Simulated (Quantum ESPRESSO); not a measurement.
# Neighbours in Nb₃Au, shell by shell

Nb₃Au in the cubic space group Pm3̄n, a = 5.178 Å. The picture shows the structure after relaxing cell and atoms with vdW-DF in Quantum ESPRESSO.

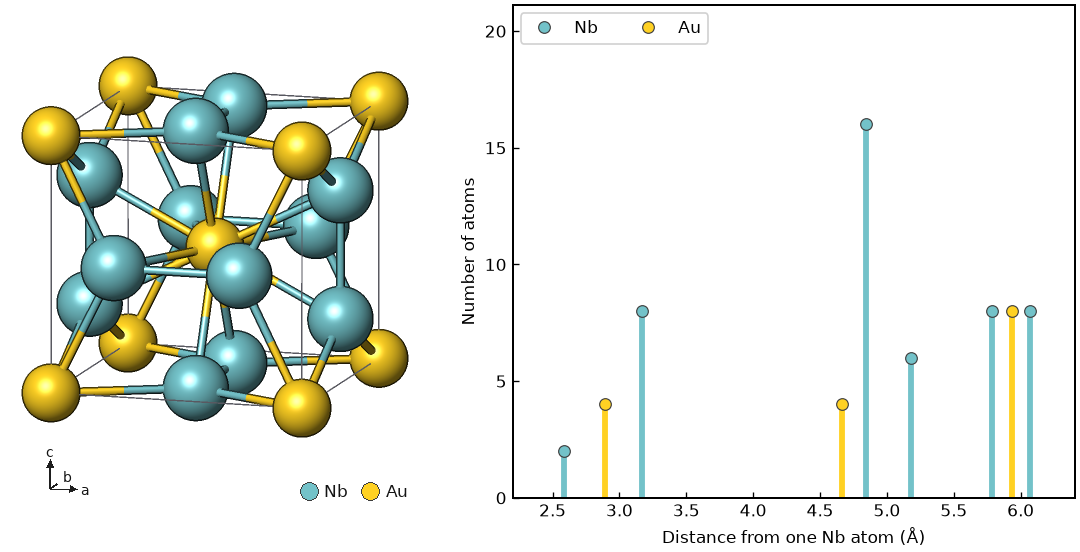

Counting outward from one Nb, the atoms come in shells: 2 Nb at 2.59 Å, 4 Au at 2.89 Å, 8 Nb at 3.17 Å and 4 Au at 4.67 Å. A pair distribution function has its peaks at these distances, each broadened by the atoms' motion. The nearest atoms are Nb themselves.

| distance (Å) | element | atoms |
| --- | --- | --- |
| 2.589 | Nb | 2 |
| 2.895 | Au | 4 |
| 3.171 | Nb | 8 |
| 4.667 | Au | 4 |
| 4.844 | Nb | 16 |
| 5.178 | Nb | 6 |
| 5.789 | Nb | 8 |
| 5.932 | Au | 8 |
| 6.072 | Nb | 8 |

Run time: 2.4 min on 8 MPI ranks of Arm Neoverse V2, shared host (Quantum ESPRESSO's pw.x, cell relaxation, vdW-DF-cx, Nb3Au, 8 atoms, k-mesh 6×6×6, cutoff 612.3 eV).

[This study's Quantum ESPRESSO runs used version 7.5.]
